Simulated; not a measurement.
# NaVF₃: magnetic order against temperature

NaVF₃, cubic, space group Pm3̄m (No. 221), with a = 4.168 Å. Classical Heisenberg spins (768 of them), simulated by Monte Carlo with exchange couplings computed with PBEsol with a Hubbard term (U − J = 3.2 eV on V, a chosen value on which the result depends).

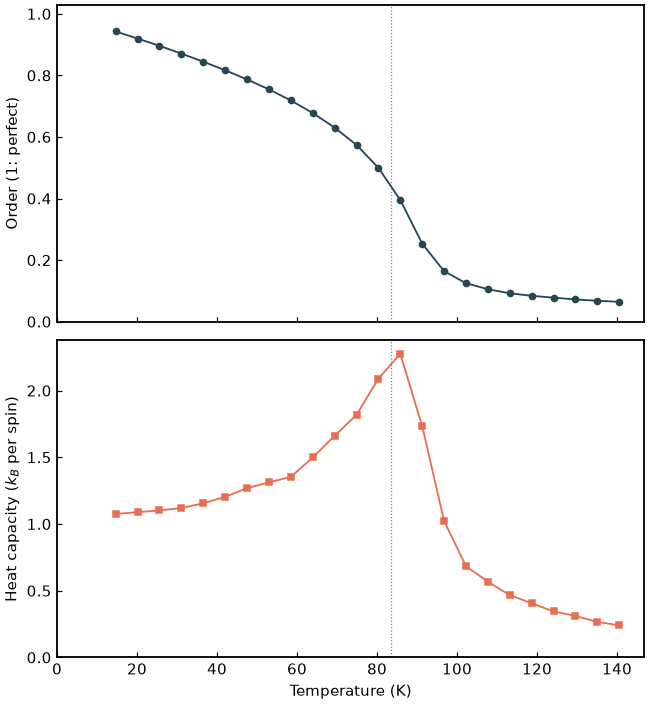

The heat capacity peaks near 83 K, where the antiferromagnetic order breaks down; the grid of temperatures makes this uncertain by some 5 K. Mean-field theory with the same couplings puts the transition at 121 K, about 50 % higher, because it leaves out the fluctuations of neighbouring spins. Couplings and temperature belong to the order that was computed; the real material may order differently. Above the peak a little order remains because the simulated piece of crystal is finite, and the scatter of the points is statistical. Towards low temperature the heat capacity tends to one k_B per spin, not to zero: the spins are classical vectors.

Whether NaVF₃ takes this structure at room conditions isn't tested here.

The run (SCF, exchange couplings and bands, from a saved state, PBEsol+U, spin-polarised, NaVF3, 10 atoms, k-mesh 4×8×8, cutoff 420 eV) took 3.3 min on 4 threads of Arm Neoverse V2, shared host. The earlier runs whose files it reads are not counted.
